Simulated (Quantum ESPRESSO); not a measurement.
# LiCuO2: which magnetic order is lowest, part 3 of 3

Does LiCuO2 prefer parallel or opposed moments, or none?

Quantum ESPRESSO 7.5; PBE; plane waves with GBRV 1.5 PBE potentials, no spin-orbit coupling.

So far: Set-up; Start 1: ferro +; Start 2: antiferro q=(0,1/2,0) +−; Start 3: antiferro q=(0,0,1/2) +−; Start 4: antiferro q=(0,1/2,1/2) +−; Run 5, typed as no spin polarisation.

### Step 7. A faulty input

As a test, an input with a fault in it is run.

pw.in reads:

```
&CONTROL
  calculation = 'scf'
  prefix = 'pwscf'
  outdir = './tmp'
  pseudo_dir = './pseudo'
  disk_io = 'nowf'
  tprnfor = .true.
  tstress = .true.
/
&SYSTEM
  ibrav = 0
  nat = 4
  ntyp = 3
  ecutwfc = 40
  ecutrho = 280
  nbnd = 26
  occupations = 'smearing'
  smearing = 'fd'
  degauss = 0.00734986
  nspin = 2
  starting_magnetization(1) = 0
  starting_magnetization(2) = 0.0526
  starting_magnetization(3) = 0
/
&ELECTRONS
  conv_thr = 8d-09
  electron_maxstep = 6
  mixing_beta = 0.3
/
ATOMIC_SPECIES
Li      6.9400 li_pbe_v1.4.uspp.F.UPF
Cu     63.5460 cu_pbe_v1.2.uspp.F.UPF
O      15.9990 o_pbe_v1.2.uspp.F.UPF
CELL_PARAMETERS angstrom
   2.9684615651    0.0000000000    0.0000000000
  -1.4842307826    2.5707631255    0.0000000000
   0.0000000000    0.0000000000    5.0904500000
ATOMIC_POSITIONS crystal
Li      0.0000000000    0.0000000000    0.5964750000
Cu      0.3333333300    0.6666666700    0.0274570000
O       0.6666666700    0.3333333300    0.7997630000
O       0.0000000000    0.0000000000    0.2253050000
K_POINTS automatic
8 8 4 0 0 0
```

Run with:

```bash
$ OMP_NUM_THREADS=1 mpirun -n 2 pw.x -nk 2 -in pw.in > pw.out
```

The log of the run:

```text
     [... lines left out ...]
Program PWSCF v.7.5 starts
     [... lines left out ...]
     number of atoms/cell      =            4
     [... lines left out ...]
     number of electrons       =        34.00
     number of Kohn-Sham states=           26
     kinetic-energy cutoff     =      40.0000  Ry
     charge density cutoff     =     280.0000  Ry
     scf convergence threshold =      8.0E-09
     [... lines left out ...]
      6 Sym. Ops. (no inversion) found
     [... lines left out ...]
     number of k points=    35  Fermi-Dirac smearing, width (Ry)=  0.0073
     [... lines left out ...]
     iteration #  6     ecut=    40.00 Ry     beta= 0.30
     [... lines left out ...]
     estimated scf accuracy    <       0.07804788 Ry
     total magnetization       =     1.22 Bohr mag/cell
     absolute magnetization    =     1.24 Bohr mag/cell
     [... lines left out ...]
     convergence NOT achieved after   6 iterations: stopping
[key lines of the parts left out:]
total energy              =    -482.83427684 Ry
```

Wall time 9.1 s (2 MPI ranks of Arm Neoverse V2, shared host); peak memory 0.21 GiB.

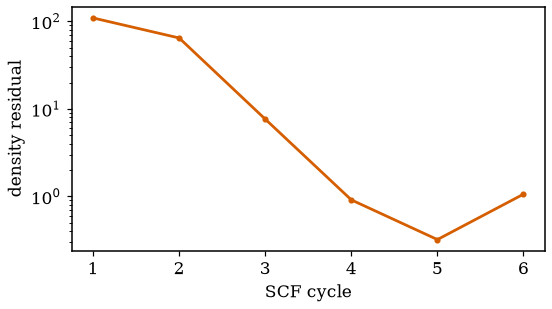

Residual by cycle in this run.

The run stopped without converging, so none of its numbers is a property of the system.

After 6 cycles the residual stands at 1.1. The cap of 6 cycles in the input ended the loop.

The fault put into the input: too few SCF iterations.

### Step 8. Energies of the orders

An order is kept where moments of 0.15 μB or more survive with the typed signs; meshes match where a doubled cell samples the same k points as the first cell.

Orders:

```tsv
start	final state	typed order kept	energy over the lowest (meV a seeded atom)	largest site moment (μB)	net moment (μB a cell of the first run)	mesh matched	CPU time (s)
ferro +	ferromagnetic	yes	4.324	0.8858	1.888	yes	44.5
antiferro q=(0,1/2,0) +-	antiferromagnetic	yes	70.99	0.8097	0	yes	298.2
antiferro q=(0,0,1/2) +-	antiferromagnetic	yes	0	0.8892	0	yes	149.8
antiferro q=(0,1/2,1/2) +-	antiferromagnetic	yes	73.36	0.8081	0	no	404.2
no spin polarisation	non-magnetic	-	154.8	0	0	yes	21.81
```

### Step 9. The lowest state again, with its states saved

pw.in reads:

```
&CONTROL
  calculation = 'scf'
  prefix = 'pwscf'
  outdir = './tmp'
  pseudo_dir = './pseudo'
  disk_io = 'low'
  tprnfor = .true.
  tstress = .true.
/
&SYSTEM
  ibrav = 0
  celldm(1) = 8
  nat = 8
  ntyp = 4
  ecutwfc = 40
  ecutrho = 280
  nbnd = 50
  occupations = 'smearing'
  smearing = 'fd'
  degauss = 0.00734986
  nspin = 2
  starting_magnetization(1) = 0
  starting_magnetization(2) = 0.0526
  starting_magnetization(3) = -0.0526
  starting_magnetization(4) = 0
/
&ELECTRONS
  conv_thr = 1.6d-08
  electron_maxstep = 150
  mixing_beta = 0.3
/
ATOMIC_SPECIES
Li      6.9400 li_pbe_v1.4.uspp.F.UPF
Cu1    63.5460 cu_pbe_v1.2.uspp.F.UPF
Cu2    63.5460 cu_pbe_v1.2.uspp.F.UPF
O      15.9990 o_pbe_v1.2.uspp.F.UPF
CELL_PARAMETERS alat
   0.7011974211896    0.0000000000000    0.0000000000000
  -0.3505987106066    0.6072547798102    0.0000000000000
   0.0000000000000    0.0000000000000    2.4048890877753
ATOMIC_POSITIONS crystal
Li      0.0000000000    0.0000000000    0.2982375000
Li      0.0000000000    0.0000000000    0.7982375000
Cu1     0.3333333300    0.6666666700    0.0137285000
Cu2     0.3333333300    0.6666666700    0.5137285000
O       0.6666666700    0.3333333300    0.3998815000
O       0.6666666700    0.3333333300    0.8998815000
O       0.0000000000    0.0000000000    0.1126525000
O       0.0000000000    0.0000000000    0.6126525000
K_POINTS automatic
8 8 2 0 0 0
```

The log of the run:

```text
     [... lines left out ...]
Program PWSCF v.7.5 starts
     [... lines left out ...]
     number of atoms/cell      =            8
     [... lines left out ...]
     number of electrons       =        68.00
     number of Kohn-Sham states=           50
     kinetic-energy cutoff     =      40.0000  Ry
     charge density cutoff     =     280.0000  Ry
     scf convergence threshold =      1.6E-08
     [... lines left out ...]
      6 Sym. Ops. (no inversion) found
     [... lines left out ...]
     number of k points=    20  Fermi-Dirac smearing, width (Ry)=  0.0073
     [... lines left out ...]
     iteration # 21     ecut=    40.00 Ry     beta= 0.30
     [... lines left out ...]
     Magnetic moment per site  (integrated on atomic sphere of radius R)
     atom   1 (R=0.184)  charge=  2.1186  magn= -0.0040
     atom   2 (R=0.184)  charge=  2.1186  magn=  0.0040
     atom   3 (R=0.194)  charge= 16.4211  magn=  0.8892
     atom   4 (R=0.194)  charge= 16.4211  magn= -0.8892
     atom   5 (R=0.184)  charge=  5.1693  magn= -0.3673
     atom   6 (R=0.184)  charge=  5.1693  magn=  0.3673
     atom   7 (R=0.184)  charge=  5.1394  magn=  0.5203
     atom   8 (R=0.184)  charge=  5.1394  magn= -0.5203
     [... lines left out ...]
     the Fermi energy is     7.3670 ev
!    total energy              =    -965.70452816 Ry
     estimated scf accuracy    <          8.2E-09 Ry
     smearing contrib. (-TS)   =      -0.00436306 Ry
     [... lines left out ...]
     total magnetization       =    -0.00 Bohr mag/cell
     absolute magnetization    =     3.94 Bohr mag/cell
     convergence has been achieved in  21 iterations
     [... lines left out ...]
     Total force =     0.007596     Total SCF correction =     0.000171
     [... lines left out ...]
          total   stress  (Ry/bohr**3)                   (kbar)     P=        6.78
     [... lines left out ...]
```

Wall time 76 s (2 MPI ranks); peak memory 0.41 GiB; 2.5 min of CPU time.

This step gave:

```yaml
smearing_term_ts: 0.05936 eV
pressure: 0.6777 GPa
magnetization: 0 μB
absolute_magnetization: 3.945 μB
final_state: antiferromagnetic
largest_moment: 0.8892 μB
```

### Step 10. Projections on atomic orbitals

projwfc.x projects the saved states on orthogonalised atomic orbitals of the pseudopotential files.

The log of the run:

```text
[banner, memory and clock lines left out]
Program PROJWFC v.7.5 starts

     [... lines left out ...]
     IMPORTANT: XC functional enforced from input :
     Exchange-correlation= PBE
                           (   1   4   3   4   0   0   0)
     Any further DFT definition will be discarded
     Please, verify this is what you really want

     G-vector sticks info

     Check: negative core charge=   -0.000003

     Gaussian broadening (read from input): ngauss,degauss=   0    0.010000

     Calling projwave ....

  Problem Sizes
  natomwfc =           52
  nbnd     =           50
  nkstot   =           40
  npwx     =         2262
  nkb      =          106

     Atomic states used for projection
     (read from pseudopotential files):

     state #   1: atom   1 (Li ), wfc  1 (l=0 m= 1)
     state #   2: atom   1 (Li ), wfc  2 (l=0 m= 1)
     state #   3: atom   1 (Li ), wfc  3 (l=1 m= 1)
     state #   4: atom   1 (Li ), wfc  3 (l=1 m= 2)
     state #   5: atom   1 (Li ), wfc  3 (l=1 m= 3)
     state #   6: atom   2 (Li ), wfc  1 (l=0 m= 1)
     state #   7: atom   2 (Li ), wfc  2 (l=0 m= 1)
     state #   8: atom   2 (Li ), wfc  3 (l=1 m= 1)
     state #   9: atom   2 (Li ), wfc  3 (l=1 m= 2)
     state #  10: atom   2 (Li ), wfc  3 (l=1 m= 3)
     state #  11: atom   3 (Cu1), wfc  1 (l=0 m= 1)
     state #  12: atom   3 (Cu1), wfc  2 (l=1 m= 1)
     state #  13: atom   3 (Cu1), wfc  2 (l=1 m= 2)
     state #  14: atom   3 (Cu1), wfc  2 (l=1 m= 3)
     state #  15: atom   3 (Cu1), wfc  3 (l=2 m= 1)
     state #  16: atom   3 (Cu1), wfc  3 (l=2 m= 2)
     state #  17: atom   3 (Cu1), wfc  3 (l=2 m= 3)
     state #  18: atom   3 (Cu1), wfc  3 (l=2 m= 4)
     state #  19: atom   3 (Cu1), wfc  3 (l=2 m= 5)
     state #  20: atom   3 (Cu1), wfc  4 (l=0 m= 1)
     state #  21: atom   3 (Cu1), wfc  5 (l=1 m= 1)
     state #  22: atom   3 (Cu1), wfc  5 (l=1 m= 2)
     state #  23: atom   3 (Cu1), wfc  5 (l=1 m= 3)
     state #  24: atom   4 (Cu2), wfc  1 (l=0 m= 1)
     state #  25: atom   4 (Cu2), wfc  2 (l=1 m= 1)
     state #  26: atom   4 (Cu2), wfc  2 (l=1 m= 2)
     state #  27: atom   4 (Cu2), wfc  2 (l=1 m= 3)
     state #  28: atom   4 (Cu2), wfc  3 (l=2 m= 1)
     state #  29: atom   4 (Cu2), wfc  3 (l=2 m= 2)
     state #  30: atom   4 (Cu2), wfc  3 (l=2 m= 3)
     state #  31: atom   4 (Cu2), wfc  3 (l=2 m= 4)
     state #  32: atom   4 (Cu2), wfc  3 (l=2 m= 5)
     state #  33: atom   4 (Cu2), wfc  4 (l=0 m= 1)
     state #  34: atom   4 (Cu2), wfc  5 (l=1 m= 1)
     state #  35: atom   4 (Cu2), wfc  5 (l=1 m= 2)
     state #  36: atom   4 (Cu2), wfc  5 (l=1 m= 3)
     state #  37: atom   5 (O  ), wfc  1 (l=0 m= 1)
     state #  38: atom   5 (O  ), wfc  2 (l=1 m= 1)
     state #  39: atom   5 (O  ), wfc  2 (l=1 m= 2)
     state #  40: atom   5 (O  ), wfc  2 (l=1 m= 3)
     state #  41: atom   6 (O  ), wfc  1 (l=0 m= 1)
     state #  42: atom   6 (O  ), wfc  2 (l=1 m= 1)
     state #  43: atom   6 (O  ), wfc  2 (l=1 m= 2)
     state #  44: atom   6 (O  ), wfc  2 (l=1 m= 3)
     state #  45: atom   7 (O  ), wfc  1 (l=0 m= 1)
     state #  46: atom   7 (O  ), wfc  2 (l=1 m= 1)
     state #  47: atom   7 (O  ), wfc  2 (l=1 m= 2)
     state #  48: atom   7 (O  ), wfc  2 (l=1 m= 3)
     state #  49: atom   8 (O  ), wfc  1 (l=0 m= 1)
     state #  50: atom   8 (O  ), wfc  2 (l=1 m= 1)
     state #  51: atom   8 (O  ), wfc  2 (l=1 m= 2)
     state #  52: atom   8 (O  ), wfc  2 (l=1 m= 3)

 [... projections of the bands left out ...]

Lowdin Charges:

     Atom #   1: total charge =   2.8683, s =  2.1474, p =  0.7210, d =  0.0000,
                 spin up      =   1.4313, s =  1.0728,
                 spin up      =   1.4313, p =  0.3585, pz=  0.1447, px=  0.1069, py=  0.1069,
                 spin up      =   1.4313, d =  0.0000, dz2=  0.0000, dxz=  0.0000, dyz=  0.0000, dx2-y2=  0.0000, dxy=  0.0000,
                 spin down    =   1.4370, s =  1.0746,
                 spin down    =   1.4370, p =  0.3624, pz=  0.1419, px=  0.1102, py=  0.1102,
[...]
spin up      =   1.4370, p =  0.3624, pz=  0.1419, px=  0.1102, py=  0.1102,
                 spin up      =   1.4370, d =  0.0000, dz2=  0.0000, dxz=  0.0000, dyz=  0.0000, dx2-y2=  0.0000, dxy=  0.0000,
                 spin down    =   1.4313, s =  1.0728,
                 spin down    =   1.4313, p =  0.3585, pz=  0.1447, px=  0.1069, py=  0.1069,
                 spin down    =   1.4313, d =  0.0000, dz2=  0.0000, dxz=  0.0000, dyz=  0.0000, dx2-y2=  0.0000, dxy=  0.0000,
                 polarization =   0.0057, s =  0.0018, p =  0.0039, d =  0.0000,
     Atom #   3: total charge =  18.4470, s =  2.3898, p =  7.0047, d =  9.0524,
                 spin up      =   9.6199, s =  1.1853,
                 spin up      =   9.6199, p =  3.4868, pz=  1.1565, px=  1.1651, py=  1.1651,
                 spin up      =   9.6199, d =  4.9477, dz2=  0.9911, dxz=  0.9894, dyz=  0.9894, dx2-y2=  0.9890, dxy=  0.9890,
                 spin down    =   8.8271, s =  1.2045,
                 spin down    =   8.8271, p =  3.5179, pz=  1.1646, px=  1.1767, py=  1.1767,
                 spin down    =   8.8271, d =  4.1047, dz2=  0.9755, dxz=  0.7307, dyz=  0.7307, dx2-y2=  0.8339, dxy=  0.8339,
                 polarization =   0.7928, s = -0.0191, p = -0.0311, d =  0.8431,
     Atom #   4: total charge =  18.4470, s =  2.3898, p =  7.0047, d =  9.0524,
                 spin up      =   8.8271, s =  1.2045,
                 spin up      =   8.8271, p =  3.5179, pz=  1.1646, px=  1.1767, py=  1.1767,
                 spin up      =   8.8271, d =  4.1047, dz2=  0.9755, dxz=  0.7307, dyz=  0.7307, dx2-y2=  0.8338, dxy=  0.8338,
                 spin down    =   9.6199, s =  1.1853,
                 spin down    =   9.6199, p =  3.4868, pz=  1.1565, px=  1.1651, py=  1.1651,
                 spin down    =   9.6199, d =  4.9478, dz2=  0.9911, dxz=  0.9894, dyz=  0.9894, dx2-y2=  0.9890, dxy=  0.9890,
                 polarization =  -0.7928, s =  0.0191, p =  0.0311, d = -0.8431,
     Atom #   5: total charge =   6.3393, s =  1.6143, p =  4.7250, d =  0.0000,
                 spin up      =   2.9450, s =  0.7976,
                 spin up      =   2.9450, p =  2.1475, pz=  0.7085, px=  0.7195, py=  0.7195,
                 spin up      =   2.9450, d =  0.0000, dz2=  0.0000, dxz=  0.0000, dyz=  0.0000, dx2-y2=  0.0000, dxy=  0.0000,
                 spin down    =   3.3943, s =  0.8167,
                 spin down    =   3.3943, p =  2.5776, pz=  0.8675, px=  0.8550, py=  0.8550,
                 spin down    =   3.3943, d =  0.0000, dz2=  0.0000, dxz=  0.0000, dyz=  0.0000, dx2-y2=  0.0000, dxy=  0.0000,
                 polarization =  -0.4492, s = -0.0191, p = -0.4301, d =  0.0000,
     Atom #   6: total charge =   6.3393, s =  1.6143, p =  4.7250, d =  0.0000,
                 spin up      =   3.3943, s =  0.8167,
                 spin up      =   3.3943, p =  2.5775, pz=  0.8675, px=  0.8550, py=  0.8550,
                 spin up      =   3.3943, d =  0.0000, dz2=  0.0000, dxz=  0.0000, dyz=  0.0000, dx2-y2=  0.0000, dxy=  0.0000,
                 spin down    =   2.9450, s =  0.7976,
                 spin down    =   2.9450, p =  2.1475, pz=  0.7085, px=  0.7195, py=  0.7195,
                 spin down    =   2.9450, d =  0.0000, dz2=  0.0000, dxz=  0.0000, dyz=  0.0000, dx2-y2=  0.0000, dxy=  0.0000,
                 polarization =   0.4492, s =  0.0191, p =  0.4301, d =  0.0000,
     Atom #   7: total charge =   6.2690, s =  1.6402, p =  4.6288, d =  0.0000,
                 spin up      =   3.4527, s =  0.8309,
                 spin up      =   3.4527, p =  2.6219, pz=  0.8849, px=  0.8685, py=  0.8685,
                 spin up      =   3.4527, d =  0.0000, dz2=  0.0000, dxz=  0.0000, dyz=  0.0000, dx2-y2=  0.0000, dxy=  0.0000,
                 spin down    =   2.8163, s =  0.8094,
                 spin down    =   2.8163, p =  2.0069, pz=  0.7170, px=  0.6450, py=  0.6450,
                 spin down    =   2.8163, d =  0.0000, dz2=  0.0000, dxz=  0.0000, dyz=  0.0000, dx2-y2=  0.0000, dxy=  0.0000,
                 polarization =   0.6364, s =  0.0215, p =  0.6149, d =  0.0000,
     Atom #   8: total charge =   6.2691, s =  1.6402, p =  4.6288, d =  0.0000,
                 spin up      =   2.8163, s =  0.8094,
                 spin up      =   2.8163, p =  2.0069, pz=  0.7170, px=  0.6450, py=  0.6450,
                 spin up      =   2.8163, d =  0.0000, dz2=  0.0000, dxz=  0.0000, dyz=  0.0000, dx2-y2=  0.0000, dxy=  0.0000,
                 spin down    =   3.4528, s =  0.8309,
                 spin down    =   3.4528, p =  2.6219, pz=  0.8849, px=  0.8685, py=  0.8685,
                 spin down    =   3.4528, d =  0.0000, dz2=  0.0000, dxz=  0.0000, dyz=  0.0000, dx2-y2=  0.0000, dxy=  0.0000,
                 polarization =  -0.6364, s = -0.0215, p = -0.6149, d =  0.0000,
     Spilling Parameter:   0.0022
```

The job ended after 2.1 s (2 MPI ranks; peak memory 0.15 GiB; 4.4 s of CPU time).

```tsv
atom	moment in the sphere (μB)	Löwdin moment (μB)	Löwdin charge (e)
Li1	-0.004	-0.006	2.868
Li2	0.004	0.006	2.868
Cu3	0.889	0.793	18.447
Cu4	-0.889	-0.793	18.447
O5	-0.367	-0.449	6.339
O6	0.367	0.449	6.339
O7	0.520	0.636	6.269
O8	-0.520	-0.636	6.269
```

### Step 11. What came out

```yaml
lowest_state_found: antiferromagnetic (from antiferro q=(0,0,1/2) +-)
largest_site_moment: 0.889 μB
next_state_with_moments: ferromagnetic, 4.32 meV a seeded atom higher
state_without_moments: 155 meV a seeded atom higher
```

The smearing terms TS of the orders run from 30 to 52 meV a seeded atom, so the differences would change at a smaller width: an order with a larger TS is lowered more by the smearing. The k meshes of the cells are not all equivalent, which blurs small differences. The largest moment reads 0.89 μB in the sphere and 0.79 μB by Löwdin projection; a site moment hangs on how space is shared out. This is the lowest of 5 collinear or spinless starts, no proof of the ground state. Energies are free energies at an electronic temperature of 1160 K, which lowers moments and differences where the moments are itinerant. No Hubbard term acts here. In such compounds local and semilocal functionals without one often delocalise the d electrons, and can shrink or lose moments and miss the size, sign and order of the couplings. The smearing term is large for its width, so states at the Fermi level are partly filled: at this level the cell is a metal or has a gap of a few widths at most.

[Logs and program files are shortened in this print: banners, set-up blocks, solver, clock and traceback lines can be left out without a mark of their own.]

[Logs are printed without paths, hosts, clocks, repeated set-up lines and the standing remarks that a program may print on its own settings, such as how far it seeks lower states.]

[Hosts, paths, dates, database ids (printed as entryN), source tags and the programs' standing remarks are cut or masked in the printed files.]

[Where a cell is said to come from a database of computed structures, the database is the Materials Project.]
